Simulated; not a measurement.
The system is EuI, space group P-3m1.

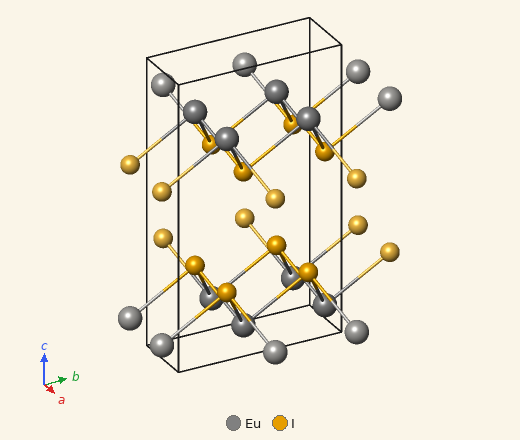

The structure (europium grey, iodine orange). 2×1×1 cells are drawn. Some periodic images of atoms are drawn too.

It takes space group P-3m1 (No. 164, trigonal). The conventional cell has a = 4.547 Å, b = 4.547 Å, c = 11.517 Å, α = 90.00°, β = 90.00°, γ = 120.00°. Nearest to Eu lie 3 I at 3.27 Å. Nearest to I lie 3 Eu at 3.27 Å. Relaxed from a cell built as: invented: GdBr (P-3m1) with Eu for Gd, I for Br. Farther neighbours and most contacts between anions are not listed.

```xyz
8
Lattice="4.5475 0.0000 0.0000 -4.5475 7.8764 0.0000 0.0000 0.0000 11.5173" Properties=species:S:1:pos:R:3 pbc="T T T"
Eu    2.2737    1.3127    9.8045
Eu    0.0000    5.2510    9.8045
Eu    0.0000    2.6255    1.7129
Eu   -2.2737    6.5637    1.7129
I     2.2737    1.3127    3.6538
I     0.0000    5.2510    3.6538
I     0.0000    2.6255    7.8635
I    -2.2737    6.5637    7.8635
```

Method: PBE with U = 6 eV on Eu f; plane-wave spin-polarised DFT, collinear, default PAW files, self-consistent single point. Settings: cutoff 420 eV, 6×3×2 k-mesh, Fermi-Dirac occupations, smearing width 0.1 eV, search for lower states off, initial order antiferro q=(0,1/2,0) +--+, supercell matrix ([1, 0, 0], [0, 2, 0], [0, 0, 1]), start orbitals atoms, starting moments 7 -7 -7 7 0 0 0 0 μB. Functional: PBE with U = 6 eV on Eu f. The program's own search for lower states was off in the run that this rests on. The 4f shell is half filled, so it carries no orbital moment to first order.

What does the calculation give for the site moment?

By Hund's rule a half-filled 4f shell holds seven parallel spins, so Eu carries about 7 μB. Opposed moments of equal size cancel, so the cell has no net moment. Symmetry leaves 2 kinds of site among the 8 atoms, and equivalent atoms carry values of equal size. Of the site moment by atom, the largest in size is 6.95 μB, on Eu1.

Site moment by atom:

| atom | site moment (μB) |
| --- | --- |
| Eu1 | 6.95 |
| Eu2 | -6.95 |
| Eu3 | -6.95 |
| Eu4 | 6.95 |
| I5 | 0.01 |
| I6 | -0.01 |
| I7 | -0.01 |
| I8 | 0.01 |

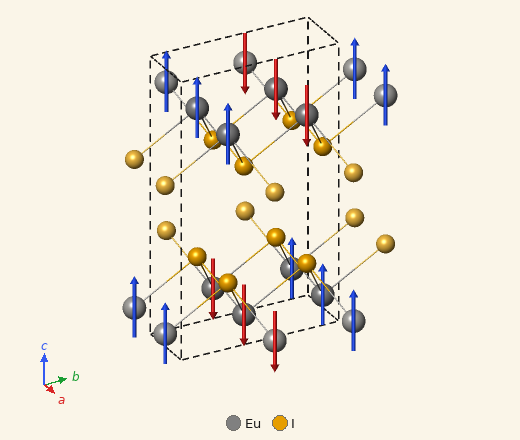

Site moment as arrows, the longest 6.95 μB. Up and down stand for the sign. Arrows give size and sign along the axis of quantisation, drawn up and down the page. The two directions have two colours. 2×1×1 cells are drawn.

Cost of the run (SCF, PBE+U, spin-polarised, EuI, 8 atoms, k-mesh 6×3×2, cutoff 420 eV): 32 s of wall time on 2 threads of Arm Neoverse V1, shared host.

[Logs and program files are shortened in this print: banners, set-up blocks, solver, clock and traceback lines can be left out without a mark of their own.]

[Logs are printed without paths, hosts, clocks, repeated set-up lines and the standing remarks that a program may print on its own settings, such as how far it seeks lower states.]

[Hosts, paths, dates, database ids (printed as entryN), source tags and the programs' standing remarks are cut or masked in the printed files.]

[Where a cell is said to come from a database of computed structures, the database is the Materials Project.]
